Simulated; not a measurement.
## TiSi$_{2}$: single-point calculation

- system: TiSi$_{2}$ (Cmcm, 6 atoms in the cell)
- method: DFT PBE, scalar-relativistic, plane waves, PAW, no spin polarisation

The structure derives from a Materials Project entry. Figures and captions count atoms from 1; the log counts them from 0 in places.

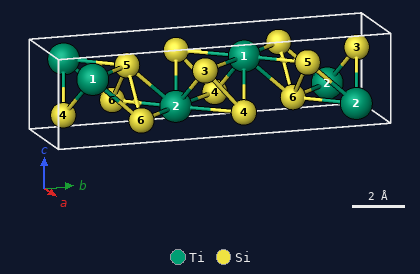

Fig. 1: The structure as given in the input (ball-and-stick view of the cell 2 times as large as that of the calculation, set on its symmetry axes, seen slightly off an axis; atoms are numbered from 1 in the order of the input).

**The input**
```yaml
crystal:
  lattice:
    - [1.765105025, -6.759281535, 0.0]
    - [1.765105025, 6.759281535, 0.0]
    - [0.0, 0.0, 3.56517397]
  atoms:
    - { symbol: Ti, position: [0.89688192, 0.10311808, 0.75] }
    - { symbol: Ti, position: [0.10311808, 0.89688192, 0.25] }
    - { symbol: Si, position: [0.55825145, 0.44174855, 0.75] }
    - { symbol: Si, position: [0.44174855, 0.55825145, 0.25] }
    - { symbol: Si, position: [0.24968518, 0.75031482, 0.75] }
    - { symbol: Si, position: [0.75031482, 0.24968518, 0.25] }
basis:
  ecutwfc: 420
kpoints:
  mp_grid: { grid: [6, 6, 6] }
hamiltonian:
  xc: pbe
scf:
  occupations: { method: gaussian, width: 0.1 }
output:
  forces: true
  stress: true
  eigenvalues: true
```

Run on 2 threads of Intel Xeon @ 2.50GHz (Skylake/Cascade Lake), 12 GiB of memory available, shared host.

Launched with:
```bash
dft run input.yaml --threads 2 --pin off --max-ram 5120MiB --backend cpu --events-out ev --progress --plain --runs-dir out
```

**What the program printed**
```
Engine: dft, x86_64-unknown-linux-gnu
Pseudopotentials: kind: paw
Pseudopotential: Ti, paw, valence charge 12, recommended cutoff 420 eV (normal), Ti.paw
Pseudopotential: Si, paw, valence charge 4, recommended cutoff 420 eV (normal), Si.paw
Functional definition: PBE
  parameter kappa = 0.804
  parameter beta = 0.06672455060314922
  exchange = pbe_x(kappa = kappa, mu = beta*pi^2/3)
  correlation = pbe_c(beta = beta)
Crystal: 6 atoms, lattice volume = 85.071 Å³
Basis set: ecut = 420 eV, 1669 PW (Γ), exchange–correlation on 96×96×48 points (8 copies of the dense FFT grid, shifted against one another)
Bands: 26, of which v1, the nominal top of the filled ones, is band 20 counted from 1 (19 counted from 0)
Symmetry: 8 space group operations
Space group: Cmcm (ITA 63), of the structure as read, at distance tolerance 4.4e-5 Å
k-points: 52 of 216
Non-local potential: Ti, projectors of the file, l = 0: 3, l = 1: 2, l = 2: 3, l = 3: 1
Non-local potential: Si, projectors of the file, l = 0: 2, l = 1: 2, l = 2: 2
PAW form: soft (Blöchl's): semilocal exchange-correlation on the pseudo side does not see the compensation charge
PAW one-centre angular grid: Ti, 590 points (default); XC on 64 Gauss nodes
PAW one-centre angular grid: Si, 110 points (default); XC on 64 Gauss nodes
Initial density: superposition of atomic densities (neutral atoms: chi_scale 0, normalization atom), corrected by the library's trained network
Initial wavefunctions: pseudopotential atomic-orbital guess
Functional: x = pbe(κ = 0.804, μ = 0.2195149727645171), c = pbe(β = 0.06672455060314922)
SCF iter   1: F=—  HF=-7545.963155 eV  |F-HF|=—  |Δ(HF+E_count)|=         —  Δρ=6.06e-3  dr2=4.66e-2  ethr=1.77e-3  ⟨swp⟩=6.1  Hψ=6704  notcnv=0
preconditioner: auto → Kerker (q_TF=auto, 2.406 Å⁻¹)  [metal: Δε(μ)=0.042 eV  Ē_g=6.416 eV  σ=0.100 eV  W_gap=0.23  n_scr=18 (ndim 8)  ℏωp=19.7 eV  f_vac=0.000  D(μ)=1.92/eV (n_scr^D=14)]
SCF iter   2: F=—  HF=-7545.957972 eV  |F-HF|=—  |Δ(HF+E_count)|=   5.18e-3  Δρ=2.43e-3  dr2=7.69e-3  ethr=1.16e-4  ⟨swp⟩=1.3  Hψ=1811  notcnv=0
SCF iter   3: F=—  HF=-7545.957389 eV  |F-HF|=—  |Δ(HF+E_count)|=   5.83e-4  Δρ=6.09e-4  dr2=6.18e-4  ethr=1.92e-5  ⟨swp⟩=2.0  Hψ=1490  notcnv=0
SCF iter   4: F=—  HF=-7545.957344 eV  |F-HF|=—  |Δ(HF+E_count)|=   4.49e-5  Δρ=1.21e-4  dr2=2.80e-5  ethr=1.55e-6  ⟨swp⟩=2.0  Hψ=1531  notcnv=0
SCF iter   5: F=—  HF=-7545.957423 eV  |F-HF|=—  |Δ(HF+E_count)|=   7.86e-5  Δρ=2.61e-5  dr2=8.80e-7  ethr=6.99e-8  ⟨swp⟩=2.1  Hψ=1721  notcnv=0
SCF iter   6: F=-7545.957423 eV  HF=-7545.957423 eV  |F-HF|=2.26e-8  |Δ(HF+E_count)|=   1.44e-8  Δρ=5.70e-6  dr2=3.98e-8  ethr=2.50e-10  ⟨swp⟩=8.4  Hψ=6000  notcnv=0
SCF 1 converged in 6 iterations: F = -7545.957423 eV  dr2 = 3.98e-8
  greatest PAW one-centre occupation: 0.999 electrons in one spin orbital (limit 2), on the Ti atom at site 1 (counted from 0), in its partial waves of l = 0
SCF converged after 6 iterations
Free energy (F): -7545.957423 eV
Harris-Foulkes:  -7545.957423 eV  (|F-HF|=2.26e-8)
Internal energy: -7545.947689 eV  (E = F + TS)
E sigma→0 (E₀):  -7545.952556 eV
Entropy (-TS):   -0.009734 eV (-1.622 meV/atom)
Fermi energy:    12.964433 eV
--- Per-component energies (eV) ---
  E_band       = -223.518795
  E_kinetic    = 720.789414
  E_local      = -2069.848098  (includes V_loc(G=0)·N_el)
  E_nonlocal   = 118.743227
  E_hartree    = 900.730057
  E_xc         = -423.450304
  E_vxc        = -441.482927  (∫ρ·V_xc dr)
  E_paw        = -4147.094323  (= ΣΔE_a)
  E_vpaw       = -353.175847  (= ΣTr[D̂ρ^β])
  E_aug_tail   = 0.000284  (compensation charges beyond the density's cutoff)
  E_ewald      = -2645.817945
  E_smearing   = -0.009734  (= −TS)
  E_closure    = 0.000000  (closes the sum)
  Σ components = -7545.957423   (vs F -7545.957423, Δ=0.00e0)
--- Forces (eV/Å), atoms counted from 1 ---
  atom   1  Ti     0.00000000    -0.03652214     0.00000000
  atom   2  Ti     0.00000000     0.03652214     0.00000000
  atom   3  Si     0.00000000    -0.21850085     0.00000000
  atom   4  Si     0.00000000     0.21850085     0.00000000
  atom   5  Si     0.00000000     0.04078919     0.00000000
  atom   6  Si     0.00000000    -0.04078919     0.00000000
  max |Σ_I F_I| component: 2.78e-17 eV/Å
--- Stress (GPa, compression-positive) ---
        2.034529       0.000000       0.000000
        0.000000       1.686261       0.000000
        0.000000       0.000000       1.945995
  P = ⅓ Tr σ = 1.8889 GPa (18.889 kbar)
--- Band table (eV; the first three rows and the last of 52) ---
  k-point 0: bands = ["-43.8272", "-43.8178", "-20.1893", "-20.1469", "-20.1345", "-20.1340", "-20.1081", "-20.1011", "-0.1275", "2.0800", "4.4248", "9.5665", "9.8735", "10.0512", "10.3642", "10.4264", "10.8140", "10.8699", "10.8948", "13.4372", "13.6799", "13.7917", "13.8606", "14.3302", "14.3510", "15.0667"]
  k-point 1: bands = ["-43.8256", "-43.8175", "-20.1853", "-20.1532", "-20.1446", "-20.1334", "-20.1222", "-20.1007", "0.2013", "2.3577", "4.7088", "7.4421", "8.5516", "10.2273", "10.2722", "10.8402", "10.9182", "11.0201", "11.7961", "12.8970", "13.3144", "13.4845", "14.3934", "14.6766", "15.0749", "15.0879"]
  k-point 2: bands = ["-43.8221", "-43.8174", "-20.1878", "-20.1852", "-20.1394", "-20.1367", "-20.1329", "-20.1081", "1.1655", "3.1833", "4.5716", "5.9826", "6.5453", "9.1295", "10.5722", "10.7373", "11.2156", "11.2361", "12.4594", "13.1444", "13.1960", "13.3168", "14.3899", "14.8312", "14.8861", "15.0136"]
  k-point 51: bands = ["-43.8188", "-43.8188", "-20.2014", "-20.2014", "-20.1347", "-20.1347", "-20.1215", "-20.1215", "3.1037", "3.1037", "3.6846", "3.6846", "9.3742", "9.3742", "9.6155", "9.6155", "10.9276", "10.9276", "12.0894", "12.0894", "13.4417", "13.4417", "14.6448", "14.6448", "15.3960", "15.3960"]
```

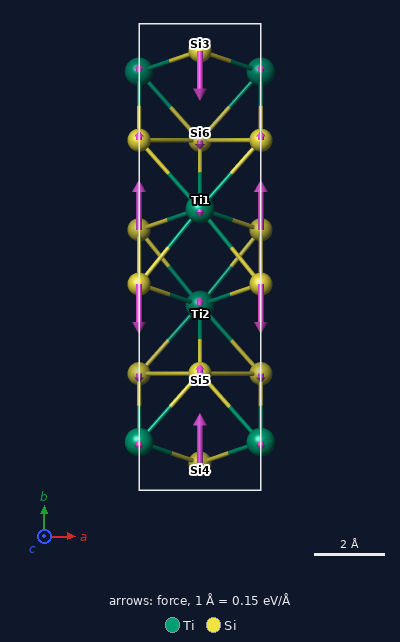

Fig. 2: Forces on the atoms as pink arrows (ball-and-stick view of the cell 2 times as large as that of the calculation, set on its symmetry axes, along the c axis; atoms are numbered from 1 in the order of the input). The largest act on Si3, Si4 (0.22 eV/Å). The geometry is not a stationary point of this energy.

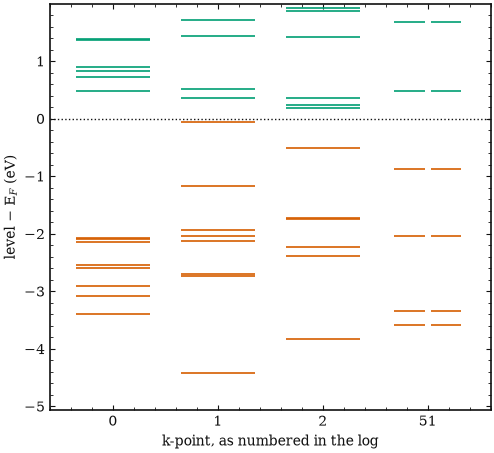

Fig. 3: Kohn–Sham levels near the Fermi level (dotted) at the few k-points that the log prints; levels within 0.02 eV of each other stand side by side. The system is metallic on the full mesh.

**Key numbers**

```tsv
quantity	value
outcome	converged
space group (tolerance 0.01 Å)	Cmcm (63)
electrons treated	40
free energy	−7545.9574 eV
Fermi energy	12.964 eV
gap on the k-point mesh	none (metallic)
pressure	1.89 GPa
largest force (length of the vector)	0.219 eV/Å
wall time	5.5 s (CPU time 9.5 s)
peak memory	0.47 GiB
```
